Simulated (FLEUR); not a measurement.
# CrSe2: which magnetic order is lowest

Aim: find out whether CrSe2 carries moments, and which collinear order costs least.

Main program and level: FLEUR MaX-R8.1; PBEsol; all-electron FLAPW, Dirac cores, scalar-relativistic bands.

**1. Starting point**

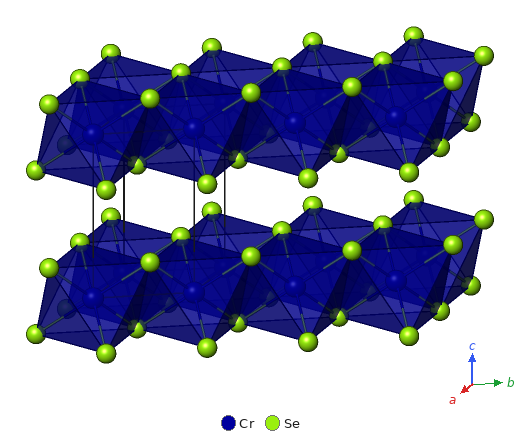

The cell as given, slightly off an axis (chromium blue, selenium green). 1×3×1 cells are drawn. Some periodic images of atoms are drawn too.

Structure file:

```cif
data_structure
_symmetry_space_group_name_H-M 'P 1'
_symmetry_Int_Tables_number 1
_cell_length_a 3.5281
_cell_length_b 3.5281
_cell_length_c 5.7730
_cell_angle_alpha 90.000
_cell_angle_beta 90.000
_cell_angle_gamma 120.000
_cell_volume 62.23
loop_
_atom_site_label
_atom_site_type_symbol
_atom_site_fract_x
_atom_site_fract_y
_atom_site_fract_z
_atom_site_occupancy
Cr1 Cr 0.00000 0.00000 0.00000 1
Se2 Se 0.66667 0.33333 0.75285 1
Se3 Se 0.33333 0.66667 0.24715 1
```

The cell comes from a database of computed structures and need not be the stable phase.

**2. Run 1 (ferro +)**

The parallel start comes first: it shows whether parallel moments hold.

inpgen writes inp.xml from crystal.txt; cutoffs, mixing, functional, smearing and local orbitals are then set in the file. The k list default-1 (kpts.xml, not shown) is a Γ-centred 8×8×4 mesh; where the ranks do not divide the number of points, some are split in two of half the weight.

Input file inp.xml:

```
<?xml version="1.0" encoding="UTF-8" standalone="no"?>
<fleurInput fleurInputVersion="0.39">
   <comment>
      CrSe2
   </comment>
   <calculationSetup>
      <cutoffs Kmax="3.6" Gmax="10.8" GmaxXC="10.8" numbands="0"/>
      <scfLoop itmax="130" minDistance="0.00002" maxIterBroyd="15" imix="Anderson" alpha="0.05" precondParam="0.0" spinf="2.0" sdNocoIR="T"/>
      <coreElectrons ctail="T" frcor="F" kcrel="0" coretail_lmax="0"/>
      <xcFunctional name="PBEs" relativisticCorrections="F"/>
      <magnetism jspins="2"/>
      <soc l_soc="F" theta="0.0" phi="0.0" spav="F"/>
      <expertModes spex="0" secvar="F"/>
      <geometryOptimization l_f="F" forcealpha="1.0" forcemix="BFGS" epsdisp="0.00001" epsforce="0.00001"/>
      <ldaU l_linMix="F" mixParam="0.05" spinf="1.0"/>
   </calculationSetup>
   <cell>
      <bzIntegration valenceElectrons="46.0" mode="hist" fermiSmearingEnergy="0.00110248">
         <kPointListSelection listName="default-1"/>
         <xi:include xmlns:xi="http://www.w3.org/2001/XInclude" href="kpts.xml"> </xi:include>
      </bzIntegration>
      <xi:include xmlns:xi="http://www.w3.org/2001/XInclude" href="sym.xml"> </xi:include>
      <bulkLattice scale="1.0">
         <bravaisMatrix>
            <row-1>    6.6670781183330181     0.0000000000188973     0.0000000000000000</row-1>
            <row-2>   -3.3335390591665091     5.7738590194852479     0.0000000000000000</row-2>
            <row-3>    0.0000000000000000     0.0000000000000000    10.9094396806507401</row-3>
         </bravaisMatrix>
      </bulkLattice>
   </cell>
   <atomSpecies>
      <species name="Chromium (3.000" element="Cr" atomicNumber="24">
         <mtSphere radius="2.29" gridPoints="757" logIncrement="0.016"/>
         <atomicCutoffs lmax="8" lnonsphr="6"/>
         <electronConfig flipSpins="F">
            <coreConfig>(1s1/2) (2s1/2) (2p1/2) (2p3/2)</coreConfig>
            <valenceConfig>(3s1/2) (3p1/2) (3p3/2) (4s1/2) (3d3/2) (3d5/2)</valenceConfig>
            <stateOccupation state="(4s1/2)" spinUp="0.5" spinDown="0.5"/>
            <stateOccupation state="(3d3/2)" spinUp="1.0" spinDown="1.0"/>
            <stateOccupation state="(3d5/2)" spinUp="3.0" spinDown="0.0"/>
         </electronConfig>
         <energyParameters s="4" p="4" d="3" f="4"/>
         <lo type="SCLO" l="0" n="3" eDeriv="0"/>
         <lo type="SCLO" l="1" n="3" eDeriv="0"/>
      </species>
      <species name="Selenium (Se)" element="Se" atomicNumber="34">
         <mtSphere radius="2.29" gridPoints="757" logIncrement="0.016"/>
         <atomicCutoffs lmax="8" lnonsphr="6"/>
         <electronConfig flipSpins="F">
            <coreConfig>(1s1/2) (2s1/2) (2p1/2) (2p3/2) (3s1/2) (3p1/2) (3p3/2)</coreConfig>
            <valenceConfig>(4s1/2) (3d3/2) (3d5/2) (4p1/2) (4p3/2)</valenceConfig>
            <stateOccupation state="(4p1/2)" spinUp="0.666667" spinDown="0.666667"/>
            <stateOccupation state="(4p3/2)" spinUp="1.333333" spinDown="1.333333"/>
         </electronConfig>
         <energyParameters s="4" p="4" d="3" f="4"/>
      </species>
   </atomSpecies>
   <atomGroups>
      <atomGroup species="Chromium (3.000">
         <relPos label="                   1">.0000000000 .0000000000 .0000000000</relPos>
         <force calculate="T" relaxXYZ="TTT"/>
      </atomGroup>
      <atomGroup species="Selenium (Se)">
         <relPos label="                   2">-1.000/3.000 1.000/3.000 -.2471489900</relPos>
         <relPos label="                   3">1.000/3.000 -1.000/3.000 .2471489900</relPos>
         <force calculate="T" relaxXYZ="TTT"/>
      </atomGroup>
   </atomGroups>
   <output dos="F" band="F" slice="F">
      <bandDOS minEnergy="-.5*Htr" maxEnergy="0.5*Htr" sigma="0.015" storeEVData="T"/>
      <plotting iplot="0" polar="F">
         <plot TwoD="T" vec1="  1.0  0.0  0.0" vec2="  0.0  1.0  0.0" vec3="  0.0  0.0  1.0" zero="  0.0  0.0  0.0" file="plot"/>
      </plotting>
      <moessbauerParams electricFieldGradient="F" isomerShift="F" coreHyperfine="F" valenceHyperfine="F"/>
   </output>
</fleurInput>
```

Input file crystal.txt:

```
CrSe2
&input film=F cartesian=F /
3.52806580358  0.00000000001  0.00000000000
-1.76403290179  3.05539461212  0.00000000000
0.00000000000  0.00000000000  5.77302686280
1.8897261246
1.0 1.0 1.0

3
24 0.00000000000  0.00000000000  0.00000000000 : 3.000
34 0.66666666667  0.33333333333  0.75285101000
34 0.33333333333  0.66666666667  0.24714899000

&kpt div1=8 div2=8 div3=4 gamma=T /
```

On the command line:

```sh
$ OMP_NUM_THREADS=1 inpgen -f crystal.txt > inpgen.log  # inp.xml is then edited as shown
$ OMP_NUM_THREADS=1 mpirun -n 4 fleur_MPI > fleur.log
```

Log:

```text
Welcome to FLEUR        (www.flapw.de)
      MaX-Release 8.1          (www.max-centre.eu)

 ========== k-point set info ==========
 Selected k-point list: default-1
 k-point list type: mesh
 0 x 0 x 0
 Number of k points: 36

 ------------Calculation Setup---------------------------
 Number of MPI-tasks      :            4
 Number of PE/node        :            4
 Number of OMP-threads    :            1
 k-points in parallel     :            4
 pe's per k-point         :            1
 No of k-point loops      :            9
 Eigenvalue solver        :       lapack
 Number of basis functions:          361
 Approximate size of matrices (H+S) per k-point:         0.002 GB
 --------------------------------------------------------
 Iteration:     1   Distance:      23.58489973 me/bohr^3
 Iteration:     2   Distance:      16.51558912 me/bohr^3
 Iteration:     3   Distance:       9.09729988 me/bohr^3
 Iteration:     4   Distance:       6.72596330 me/bohr^3
 Iteration:     5   Distance:       5.95561978 me/bohr^3
 Iteration:     6   Distance:       3.74127403 me/bohr^3
 Iteration:     7   Distance:       6.01912308 me/bohr^3
 Iteration:     8   Distance:       1.53242181 me/bohr^3
 Iteration:     9   Distance:       1.65582324 me/bohr^3
 Iteration:    10   Distance:       0.17959861 me/bohr^3
 Iteration:    11   Distance:       0.19836959 me/bohr^3
 Iteration:    12   Distance:       0.02619984 me/bohr^3
 Iteration:    13   Distance:       0.03199871 me/bohr^3
 Iteration:    14   Distance:       0.01407975 me/bohr^3
 Iteration:    15   Distance:       0.00784516 me/bohr^3
 Iteration:    16   Distance:       0.00578994 me/bohr^3
 Iteration:    17   Distance:       0.00382173 me/bohr^3
 Iteration:    18   Distance:       0.00082981 me/bohr^3
 Iteration:    19   Distance:       0.00046174 me/bohr^3
 Iteration:    20   Distance:       0.00036166 me/bohr^3
 Iteration:    21   Distance:       0.00013114 me/bohr^3
 Iteration:    22   Distance:       0.00002940 me/bohr^3
 Iteration:    23   Distance:       0.00000899 me/bohr^3

 ********************************************************************
 Run finished successfully
 Stop message:
   all done
 ********************************************************************

--- out.xml (last complete iteration) ---
<iteration numberForCurrentRun="   23" overallNumber="   23">
         <energyParameters units="Htr">
            <atomicEP atomType="1" spin="1" branch="4s" branchLowest="-2.42" branchHighest="2.02" value="0.0421232846"/>
            <atomicEP atomType="1" spin="1" branch="4p" branchLowest="-1.35" branchHighest="2.57" value="0.1627218516"/>
            <atomicEP atomType="1" spin="1" branch="3d" branchLowest="-9.99" branchHighest="0.35" value="0.1505793007"/>
            <atomicEP atomType="1" spin="1" branch="4f" branchLowest="-9.99" branchHighest="3.26" value="0.4624359186"/>
            <loAtomicEP atomType="1" spin="1" branch="3s" branchLowest="-24.20" branchHighest="-2.42" value="-2.4421842500"/>
            <loAtomicEP atomType="1" spin="1" branch="3p" branchLowest="-20.30" branchHighest="-1.35" value="-1.3941908978"/>
            <atomicEP atomType="2" spin="1" branch="4s" branchLowest="-7.40" branchHighest="0.34" value="-0.2590831702"/>
            <atomicEP atomType="2" spin="1" branch="4p" branchLowest="-5.18" branchHighest="1.03" value="0.0759611287"/>
            <atomicEP atomType="2" spin="1" branch="3d" branchLowest="-9.99" branchHighest="-1.52" value="-1.5132814947"/>
            <atomicEP atomType="2" spin="1" branch="4f" branchLowest="-9.99" branchHighest="3.15" value="0.5042236959"/>
            <atomicEP atomType="1" spin="2" branch="4s" branchLowest="-2.33" branchHighest="2.11" value="0.0886525114"/>
            <atomicEP atomType="1" spin="2" branch="4p" branchLowest="-1.26" branchHighest="2.66" value="0.2065409333"/>
            <atomicEP atomType="1" spin="2" branch="3d" branchLowest="-9.99" branchHighest="0.45" value="0.2269232721"/>
            <atomicEP atomType="1" spin="2" branch="4f" branchLowest="-9.99" branchHighest="3.35" value="0.5039490852"/>
            <loAtomicEP atomType="1" spin="2" branch="3s" branchLowest="-24.17" branchHighest="-2.33" value="-2.3458697120"/>
            <loAtomicEP atomType="1" spin="2" branch="3p" branchLowest="-20.27" branchHighest="-1.26" value="-1.2991573488"/>
            <atomicEP atomType="2" spin="2" branch="4s" branchLowest="-7.40" branchHighest="0.33" value="-0.2701035368"/>
            <atomicEP atomType="2" spin="2" branch="4p" branchLowest="-5.19" branchHighest="1.02" value="0.0643431384"/>
            <atomicEP atomType="2" spin="2" branch="3d" branchLowest="-9.99" branchHighest="-1.52" value="-1.5147297040"/>
            <atomicEP atomType="2" spin="2" branch="4f" branchLowest="-9.99" branchHighest="3.14" value="0.4925876104"/>
         </energyParameters>
         <bandgap value="0.0251885183" units="eV"/>
         <sumValenceSingleParticleEnergies value="-42.6096606715" units="Htr"/>
         <FermiEnergy value="0.2170558978" units="Htr"/>
         <valenceDensity>
            <mtCharges spin="1">
               <mtCharge atomType="1" total="7.5248021" s="1.1378561" p="3.1290485" d="3.2432022" f="0.0122934"/>
               <mtCharge atomType="2" total="6.9714703" s="0.7830051" p="1.1753331" d="5.0045879" f="0.0065176"/>
            </mtCharges>
            <mtCharges spin="2">
               <mtCharge atomType="1" total="4.9900855" s="1.1065617" p="3.1168490" d="0.7492024" f="0.0144419"/>
               <mtCharge atomType="2" total="7.1833653" s="0.7836300" p="1.3948672" d="5.0014231" f="0.0026563"/>
            </mtCharges>
            <spinDependentCharge spin="1" total="24.0911972" interstitial="2.6234545" mtSpheres="21.4677427"/>
            <spinDependentCharge spin="2" total="21.9088028" interstitial="2.5519867" mtSpheres="19.3568161"/>
            <totalCharge value="46.0000000000"/>
         </valenceDensity>
         <coreStates atomType="     1" atomicNumber=" 24" spin="1" kinEnergy="    480.5134358668" eigValSum="   -300.6304876211" lostElectrons=" 0.000000">
            <state n="1" l="0" j="0.5" energy="-215.5203388668" weight="1.0000000000"/>
            <state n="2" l="0" j="0.5" energy="-24.2048007578" weight="1.0000000000"/>
            <state n="2" l="1" j="0.5" energy="-20.5129702646" weight="1.0000000000"/>
            <state n="2" l="1" j="1.5" energy="-20.1961888660" weight="2.0000000000"/>
         </coreStates>
         <coreStates atomType="     1" atomicNumber=" 24" spin="2" kinEnergy="    480.9239715697" eigValSum="   -300.5058360963" lostElectrons=" 0.000000">
            <state n="1" l="0" j="0.5" energy="-215.5204933549" weight="1.0000000000"/>
            <state n="2" l="0" j="0.5" energy="-24.1669618667" weight="1.0000000000"/>
            <state n="2" l="1" j="0.5" energy="-20.4844692747" weight="1.0000000000"/>
            <state n="2" l="1" j="1.5" energy="-20.1669557999" weight="2.0000000000"/>
         </coreStates>
         <coreStates atomType="     2" atomicNumber=" 34" spin="1" kinEnergy="   1138.9820520943" eigValSum="   -694.6288431162" lostElectrons=" 0.000060">
            <state n="1" l="0" j="0.5" energy="-458.6206530040" weight="1.0000000000"/>
            <state n="2" l="0" j="0.5" energy="-58.5691736161" weight="1.0000000000"/>
            <state n="2" l="1" j="0.5" energy="-52.5119921966" weight="1.0000000000"/>
            <state n="2" l="1" j="1.5" energy="-50.9791833193" weight="2.0000000000"/>
            <state n="3" l="0" j="0.5" energy="-7.4029703115" weight="1.0000000000"/>
            <state n="3" l="1" j="0.5" energy="-5.3324978536" weight="1.0000000000"/>
            <state n="3" l="1" j="1.5" energy="-5.1165947479" weight="2.0000000000"/>
         </coreStates>
         <coreStates atomType="     2" atomicNumber=" 34" spin="2" kinEnergy="   1138.9783188891" eigValSum="   -694.6357271767" lostElectrons=" 0.000060">
            <state n="1" l="0" j="0.5" energy="-458.6213653742" weight="1.0000000000"/>
            <state n="2" l="0" j="0.5" energy="-58.5695509344" weight="1.0000000000"/>
            <state n="2" l="1" j="0.5" energy="-52.5126524607" weight="1.0000000000"/>
            <state n="2" l="1" j="1.5" energy="-50.9798259114" weight="2.0000000000"/>
            <state n="3" l="0" j="0.5" energy="-7.4038336765" weight="1.0000000000"/>
            <state n="3" l="1" j="0.5" energy="-5.3334850808" weight="1.0000000000"/>
            <state n="3" l="1" j="1.5" energy="-5.1175939136" weight="2.0000000000"/>
         </coreStates>
         <allElectronCharges>
            <spinDependentCharge spin="1" total="47.0911972" interstitial="2.6235721" mtSpheres="44.4676251"/>
            <spinDependentCharge spin="2" total="44.9088027" interstitial="2.5521055" mtSpheres="42.3566972"/>
            <totalCharge value="91.9999999853"/>
         </allElectronCharges>
         <magneticMomentsInMTSpheres units="muBohr">
            <globalMagMoment atomType="1" vec="0.00000   0.00000   2.53472"/>
            <localMagMoment atomType="1" vec="0.00000   0.00000   2.53472"/>
            <globalMagMoment atomType="2" vec="0.00000   0.00000  -0.21189"/>
            <localMagMoment atomType="2" vec="0.00000   0.00000  -0.21189"/>
         </magneticMomentsInMTSpheres>
         <moessbauerParams unitsHFF="kG" unitsIS="e/bohr^3" unitsEFG="Htr/bohr^2">
         </moessbauerParams>
         <totalEnergy value="    -5907.0219826493" units="Htr">
            <sumOfEigenvalues value="    -3422.2751249746">
               <coreElectrons value="-3379.6654643031"/>
               <valenceElectrons value="-42.6096606715"/>
            </sumOfEigenvalues>
            <densityCoulombPotentialIntegral value="-9167.7837285822"/>
            <densityEffectivePotentialIntegral value="-9456.9355595444"/>
            <chargeDenXCDenIntegral value="-220.4757280239"/>
            <FockExchangeEnergyValence value="0.0000000000"/>
            <FockExchangeEnergyCore value="0.0000000000"/>
            <atomTypeDependentContributions atomType="1">
               <electronNucleiInteractionDifferentMTs value="1248.0316109655"/>
               <MadelungTerm value="-9.5654755750"/>
            </atomTypeDependentContributions>
            <atomTypeDependentContributions atomType="2">
               <electronNucleiInteractionDifferentMTs value="5845.8900219849"/>
               <MadelungTerm value="-33.8277163787"/>
            </atomTypeDependentContributions>
            <tkbTimesEntropy value="0.0002210956"/>
            <freeEnergy value="-5907.0222037449"/>
            <extrapolationTo0K value="-5907.0220931971"/>
         </totalEnergy>
         <densityConvergence units="me/bohr^3">
            <chargeDensity spin="1" distance="0.0000043325"/>
            <chargeDensity spin="2" distance="0.0000073453"/>
            <overallChargeDensity distance="0.0000080336"/>
            <spinDensity distance="0.0000089949"/>
         </densityConvergence>
      </iteration>
```

It took 20 s on 4 MPI ranks of Intel Xeon 6975P-C (Granite Rapids), shared host; peak memory 0.27 GiB; 77 s of CPU time.

Spin moment in the muffin-tin sphere by atom:

```csv
atom,spin moment in the muffin-tin sphere (μB)
Cr1,2.53
Se2,-0.21
Se3,-0.21
```

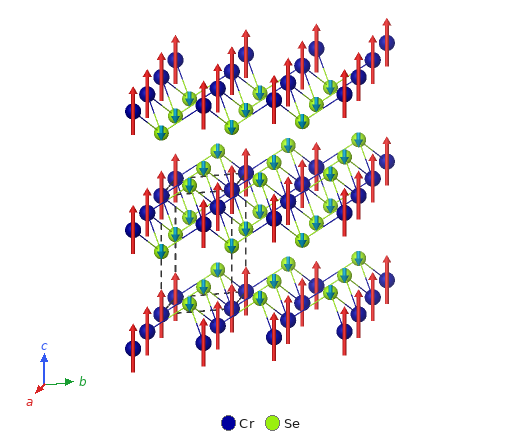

Spin moment in the muffin-tin sphere as arrows, the longest 2.53 μB. Up and down stand for the sign. Arrows give size and sign along the axis of quantisation, drawn up and down the page. Each arrow also spans its atom, so small moments look longer than they are. The two directions have two colours. Bonds to atoms that aren't drawn are left out. 3×3×2 cells are drawn. Some periodic images of atoms are drawn too.

This step gave:

- free energy: -160738.2627 eV
- program's band gap on this mesh (in a metal only a level spacing): 0.02519 eV
- magnetization: 2.182 μB
- final state: ferromagnetic, with opposed induced moments

After 23 cycles the largest moment stands at 2.53 μB.

(Part 1 of 3 ends here.)

[Logs and program files are shortened in this print: banners, set-up blocks, solver, clock and traceback lines can be left out without a mark of their own.]

[Logs are printed without paths, hosts, clocks, repeated set-up lines and the standing remarks that a program may print on its own settings, such as how far it seeks lower states.]

[Hosts, paths, dates, database ids (printed as entryN), source tags and the programs' standing remarks are cut or masked in the printed files.]

[Where a cell is said to come from a database of computed structures, the database is the Materials Project.]
